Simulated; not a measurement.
# Charge state 0 of P_B in BP (F-43m), part 2 of 2

Wanted: the geometry of P_B at charge 0 in BP (F-43m), and the states that it brings. We take a cell of 54 host atoms with 1 B taken out and 1 P put in.

Plane-wave PAW DFT, r2SCAN and PBEsol; relaxation and single points of a defect supercell.

So far: Starting point; Geometry, r2SCAN.

## (3) Levels and charges at this geometry

Level of this step: plane-wave PAW DFT, r2SCAN; single point of a neutral defect supercell on the structure relaxed with r2SCAN.

This run also reports how far each state near the gap is spread.

q0.point/input.yaml reads:

```yaml
crystal:
  checkpoint: "../q0.relax.run"
  host: checkpoint
basis:
  ecutwfc: 500
  xc_grid: 2
hamiltonian:
  xc: r2scan
kpoints:
  mp_grid: { grid: [2, 2, 2], shift: [0.5, 0.5, 0.5] }
scf:
  occupations: { method: fixed }
  max_iter: 60
output:
  forces: true
  eigenvalues: true
  charged_corrections:
    epsilon: 9.31
    static_epsilon: 9.42
    defect_position: [0.666667, 0.333333, 0.666667]
  eigenstates: { localisation: true }
  populations: true
  band_densities: [{ bands: [v1, v1] }, { bands: [c1, c1] }]
  write_density: true
  write_potential: true
  volumetric_format: npy
  elf: true
checkpoint:
  read: "../q0.relax.run"
  write: "../q0.point.run"
  compress: false
  write_wavefunctions: false
  write_every: 100000
```

Started as:

```console
dft run input.yaml --threads 4 --pin off --max-ram 7536MiB --backend cpu --events-out ev --progress --plain --runs-dir out
```

Numbers of over 12 decimals in the logs are rounded to 6 here.

The program printed:

```text
[...]
crystal.checkpoint: the structure is that of <dir>, a `relax` run, at its step 6: its result, under r2scan at a charge of 0 e; 54 atoms read, 0 with a starting moment; crystal.structure_sha256 for this input is
[...]
Crystal: 54 atoms, lattice volume = 630.197 Å³
Basis set: ecut = 500 eV, 16049 PW (Γ), exchange–correlation on 144×144×144 points (8 copies of the dense FFT grid, shifted against one another)
Bands: 163, of which v1, the nominal top of the filled ones, is band 109 counted from 1 (108 counted from 0)
Symmetry: 1 space group operations
[...]
k-points: 4 of 8 (time reversal used)
[...]
SCF iter   1: F=—  HF=-25349.244652 eV  |F-HF|=—  |Δ(HF+E_count)|=         —  Δρ=7.54e-7  dr2=2.61e-9  dr2_τ=6.27e-11  ethr=3.80e-12  ⟨swp⟩=3.0  Hψ=1533  notcnv=0
[...]
SCF iter   2: F=-25349.244652 eV  HF=-25349.244652 eV  |F-HF|=8.44e-10  |Δ(HF+E_count)|=   1.36e-9  Δρ=4.74e-7  dr2=1.05e-9  dr2_τ=2.11e-11  ethr=1.20e-12  ⟨swp⟩=8.0  Hψ=2925  notcnv=0
SCF 1 converged in 2 iterations: F = -25349.244652 eV  dr2 = 1.05e-9
[...]
SCF converged after 2 iterations
Free energy (F): -25349.244652 eV
[...]
Internal energy: -25349.244652 eV  (E = F + TS)
E sigma→0 (E₀):  -25349.244652 eV
Fermi energy:    10.786486 eV
[...]
--- Forces (eV/Å), atoms counted from 1 ---
  atom   1  B     -0.00086514    -0.00005299    -0.00241791
  atom   2  P      0.00075764     0.00115529    -0.00437646
  [... 19 atoms left out ...]
  atom  22  P      0.01007035     0.01356778     0.01241742
  [... 1 atom left out ...]
  atom  24  P      0.00241352    -0.00774402     0.00111125
  [... 3 atoms left out ...]
  atom  28  P      0.00133389     0.00150832    -0.00365601
  atom  29  B      0.00113724    -0.00118489     0.00054713
  [... 10 atoms left out ...]
  atom  40  P     -0.00465556    -0.00270956     0.00053924
  atom  41  B     -0.00017796    -0.00022500    -0.00076034
  [... 1 atom left out ...]
  atom  43  B     -0.00002237    -0.00054749     0.00204517
  [... 1 atom left out ...]
  atom  45  B      0.00153651    -0.00037252     0.00110822
  [... 1 atom left out ...]
  atom  47  P     -0.01523282    -0.00471695    -0.01106899
  [... 5 atoms left out ...]
  atom  53  B     -0.00097996    -0.00026223    -0.00067804
  [... 1 atom left out ...]
  max |Σ_I F_I| component: 7.70e-4 eV/Å
--- Band table (eV) ---
[...]
[... further k-points left out ...]
--- Löwdin populations: 54 sites ---
  site symbol       q [e]
     0      B      3.6998
     1      P      4.2322
  [... 19 atoms left out ...]
    21      P      4.3070
  [... 1 atom left out ...]
    23      P      4.3108
  [... 3 atoms left out ...]
    27      P      4.3109
    28      B      3.7056
  [... 10 atoms left out ...]
    39      P      4.3109
    40      B      3.7054
  [... 1 atom left out ...]
    42      B      3.7102
  [... 1 atom left out ...]
    44      B      3.7055
  [... 1 atom left out ...]
    46      P      4.7537
  [... 5 atoms left out ...]
    52      B      3.7101
  [... 1 atom left out ...]
  spilling = 0.010038 (of n_electrons = 218.000000)
--- Band densities, each state counted as filled ---
  window                                       electrons  max residual (eV)  cut levels
  bands: [v1, v1]                               2.000000             2.8e-9           0
  bands: [c1, c1]                               2.000000             1.5e-5           1
```

Elapsed: 32 s, on 4 threads of Arm Neoverse V1, shared host; peak memory 2.6 GiB.

States next to the filling edge at the first k-point, on the run's own zero (eigenstates.tsv). The participation number counts the atoms that a state is spread over, of 54; bands count from 0.

```tsv
spin	band	energy (eV)	occupation	participation	largest share on	share
both	103	8.160	2.00	52.9	B21	0.02
both	104	8.160	2.00	52.9	B21	0.02
both	105	8.353	2.00	51.5	B21	0.03
both	106	9.101	2.00	52.5	B1	0.02
both	107	9.101	2.00	52.5	B27	0.02
both	108	10.582	2.00	22.7	P47	0.11
both	109	10.987	0.00	32.6	P47	0.10
both	110	10.988	0.00	32.7	P47	0.10
both	111	11.199	0.00	29.2	P47	0.11
both	112	11.381	0.00	44.4	P24	0.05
both	113	11.381	0.00	44.5	P40	0.05
```

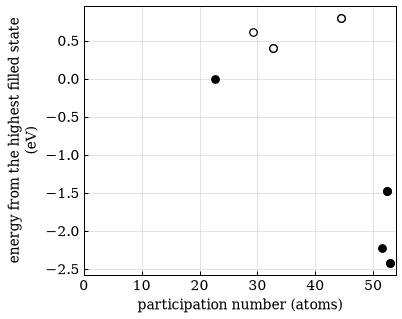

States next to the filling edge at the first k-point: energy against spread. Filled marks are occupied, open marks empty.

Under r2SCAN at the first k-point of a 2×2×2 shifted mesh, the highest filled state is spread over 23 of 54 atoms, and the lowest empty one, 0.41 eV above it, is spread over 33 of 54 atoms.

Löwdin populations of the atoms near the centre, and their excess over far atoms of the same element, which can also hold differences between inequivalent host sites (the log counts sites from 0):

```tsv
atom	distance from the centre (Å)	electrons	excess
P47	0.06	4.754	0.515
P22	2.11	4.307	0.068
P28	2.19	4.311	0.072
P24	2.19	4.311	0.072
P40	2.20	4.311	0.072
B29	3.22	3.706	0.008
B45	3.22	3.705	0.008
B41	3.22	3.705	0.008
```

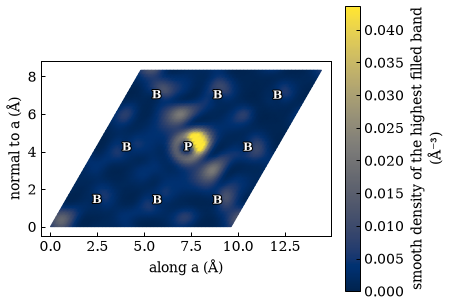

Smooth density of the highest filled band in the ac plane at fractional y = 0.333, through the centre, with atoms of B and P within 0.45 Å of it.

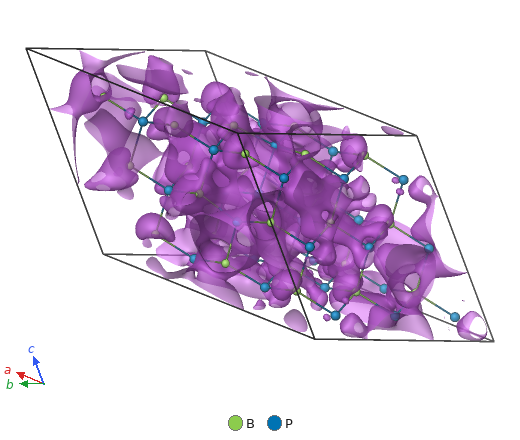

Surface of smooth density of the highest filled band = 0.0027 Å⁻³, which holds about 70 % of the integral of its size.

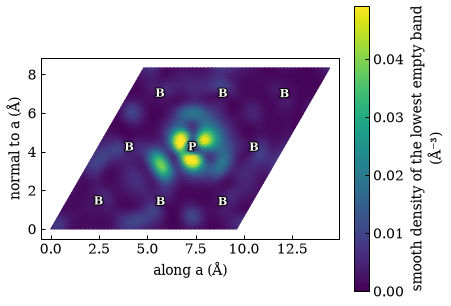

Smooth density of the lowest empty band in the ac plane at fractional y = 0.333, through the centre, with atoms of B and P within 0.45 Å of it.

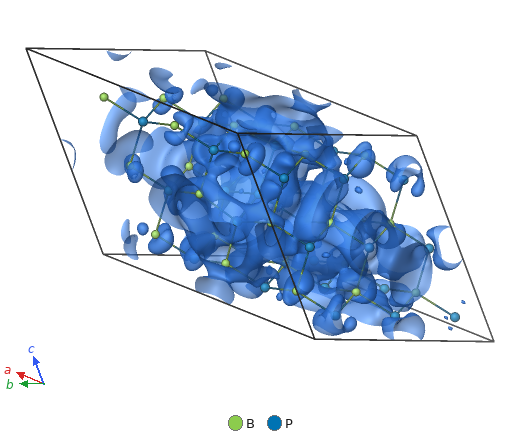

Surface of smooth density of the lowest empty band = 0.0026 Å⁻³, which holds about 70 % of the integral of its size.

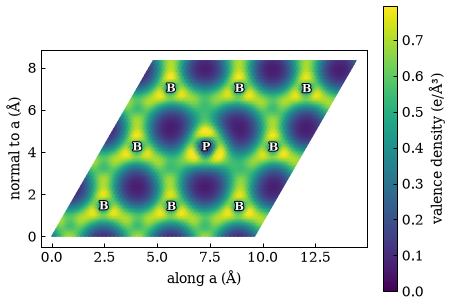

Valence density in the ac plane at fractional y = 0.333, through the centre, with atoms of B and P within 0.45 Å of it. It is the smooth field of the valence electrons, not physical close to the nuclei.

## (4) Levels and charges at this geometry, PBEsol

PBEsol on the same structure is run to see how far the result rests on the functional, though not on the errors that semilocal functionals share. This run also reports how far each state near the gap is spread.

q0.pbesol/input.yaml, as its differences from q0.point/input.yaml of step 3:

```diff
@@ -4,6 +4,6 @@
 basis:
-  ecutwfc: 500
+  ecutwfc: 420
   xc_grid: 2
 hamiltonian:
-  xc: r2scan
+  xc: pbesol
 kpoints:
@@ -11,3 +11,3 @@
 scf:
-  occupations: { method: fixed }
+  occupations: { method: fermi_dirac, width: 0.01 }
   max_iter: 60
@@ -28,4 +28,3 @@
 checkpoint:
-  read: "../q0.relax.run"
-  write: "../q0.point.run"
+  write: "../q0.pbesol.run"
   compress: false
```

The program printed:

```text
[...]
Crystal: 54 atoms, lattice volume = 630.197 Å³
Basis set: ecut = 420 eV, 12339 PW (Γ), exchange–correlation on 144×144×144 points (8 copies of the dense FFT grid, shifted against one another)
Bands: 163, of which v1, the nominal top of the filled ones, is band 109 counted from 1 (108 counted from 0)
Symmetry: 1 space group operations
[...]
k-points: 4 of 8 (time reversal used)
[...]
SCF iter   1: F=—  HF=-24711.172660 eV  |F-HF|=—  |Δ(HF+E_count)|=         —  Δρ=6.46e-3  dr2=5.63e-1  ethr=1.77e-3  ⟨swp⟩=8.5  Hψ=3481  notcnv=0  defer=55
[...]
SCF iter   7: F=-24711.016732 eV  HF=-24711.016732 eV  |F-HF|=1.40e-8  |Δ(HF+E_count)|=   1.60e-7  Δρ=1.69e-6  dr2=2.97e-8  ethr=4.59e-11  ⟨swp⟩=22.0  Hψ=6254  notcnv=0
SCF 1 converged in 7 iterations: F = -24711.016732 eV  dr2 = 2.97e-8
[...]
SCF converged after 7 iterations
Free energy (F): -24711.016732 eV
[...]
atom  53  B     -0.01200062     0.03135800    -0.01165066
  [... 1 atom left out ...]
  max |Σ_I F_I| component: 1.46e-5 eV/Å
--- Band table (eV) ---
[...]
[... further k-points left out ...]
--- Löwdin populations: 54 sites ---
  site symbol       q [e]
     0      B      3.6967
     1      P      4.2408
  [... 19 atoms left out ...]
    21      P      4.3156
  [... 1 atom left out ...]
    23      P      4.3163
  [... 3 atoms left out ...]
    27      P      4.3164
    28      B      3.7025
  [... 10 atoms left out ...]
    39      P      4.3164
    40      B      3.7023
  [... 1 atom left out ...]
    42      B      3.7076
  [... 1 atom left out ...]
    44      B      3.7024
  [... 1 atom left out ...]
    46      P      4.7587
  [... 5 atoms left out ...]
    52      B      3.7075
  [... 1 atom left out ...]
  spilling = 0.009346 (of n_electrons = 218.000000)
--- Band densities, each state counted as filled ---
  window                                       electrons  max residual (eV)  cut levels
  bands: [v1, v1]                               2.000000             3.0e-9           0
  bands: [c1, c1]                               2.000000             2.2e-4           1
[key lines of the parts left out:]
Fermi energy:    10.600680 eV
```

The job ended after 32 s (4 threads; peak memory 2.1 GiB).

In the SCF lines HF is the Harris–Foulkes energy and dr2 the Hartree energy of the density residual, in eV; the loop may stop once dr2 is under the threshold and the program's other checks hold. Hψ counts applications of the Hamiltonian.

Under PBEsol at a 2×2×2 shifted mesh the largest force component on this structure is 0.09 eV/Å.

Under PBEsol at the first k-point of a 2×2×2 shifted mesh, the highest filled state is spread over 23 of 54 atoms, and the lowest empty one, 0.39 eV above it, is spread over 34 of 54 atoms.

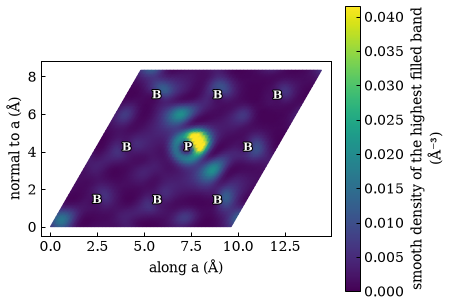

Smooth density of the highest filled band in the ac plane at fractional y = 0.333, through the centre, with atoms of B and P within 0.45 Å of it.

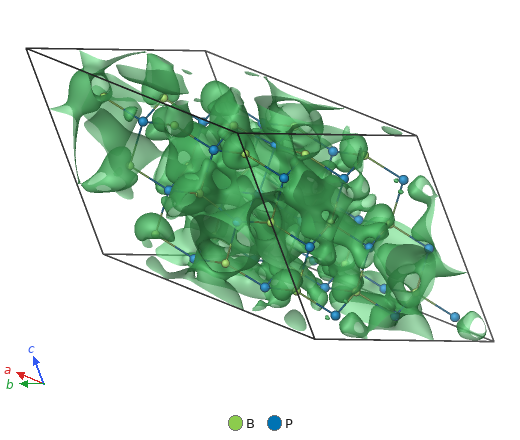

Surface of smooth density of the highest filled band = 0.0027 Å⁻³, which holds about 70 % of the integral of its size.

From the caveats of place-levels on the r2SCAN run of this state at a 2×2×2 shifted mesh, each cut to its opening words:

- charge 0: its alignment with the host at atomic sites is doubtful: the mean over the far sites moves by -0.0839 eV from their farther parts to their nearer, more than [...]

## (5) Results

```
charge                                                                 : 0
total moment                                                           : none, the run has no spin polarisation
energy gained in the first finished relaxation of this state as set up : 3.33 eV, from the randomly displaced start
largest displacement from the ideal sites (r2SCAN)                     : 0.23 Å
neighbours of P47 (r2SCAN)                                             : P 2.17, P 2.17, P 2.17, P 2.17, B 3.18, B 3.18, B 3.18, B 3.24, B 3.24, B 3.24, B 3.24, B 3.24, B 3.24 Å
move of P47 off its site                                               : 0.06 Å
highest filled state at the first k-point (r2SCAN, 2×2×2 shifted mesh) : spread over 23 of 54 atoms
lowest empty state at the first k-point (r2SCAN, 2×2×2 shifted mesh)   : 0.41 eV above it, spread over 33 of 54 atoms
highest filled state at the first k-point (PBEsol, 2×2×2 shifted mesh) : spread over 23 of 54 atoms
lowest empty state at the first k-point (PBEsol, 2×2×2 shifted mesh)   : 0.39 eV above it, spread over 34 of 54 atoms
```

At charge 0 the cell relaxes by 3.33 eV from its start (a figure that depends in part on that start) in its first finished relaxation; after the last one (r2SCAN) atoms stand up to 0.23 Å from the ideal sites; at the first k-point (r2SCAN, 2×2×2 shifted mesh) the highest filled state is spread over 23 of 54 atoms and the lowest empty one lies 0.41 eV above it. place-levels (r2SCAN) holds charge 0 at 0 μB (lowest) and 2 μB (0.46 eV over the lowest), and puts (+1/0) at 1.10 eV and (0/−1) at 1.50 eV (with band filling) (no change of the lowest state) above the valence top, with a gap of 1.41 eV. The energy fell by 3.335 eV from the randomly displaced start; against the sites as typed, P28 ends farthest off, by 0.23 Å, once the mean shift is taken out. Keep in mind (r2SCAN results): r2SCAN makes the gap too small and tends to spread out bound carriers.

[Logs are printed without paths, hosts, clocks, repeated set-up lines and the standing remarks that a program may print on its own settings, such as how far it seeks lower states.]

[Hosts, paths, dates, database ids (printed as entryN), source tags and the programs' standing remarks are cut or masked in the printed files.]

[A defect's name tells the site on which it was built; relaxed atoms can leave that site.]

[For some hosts the program warned that the k-mesh of the response run may be too coarse for force constants and the static dielectric constant; such warnings are not shown here.]
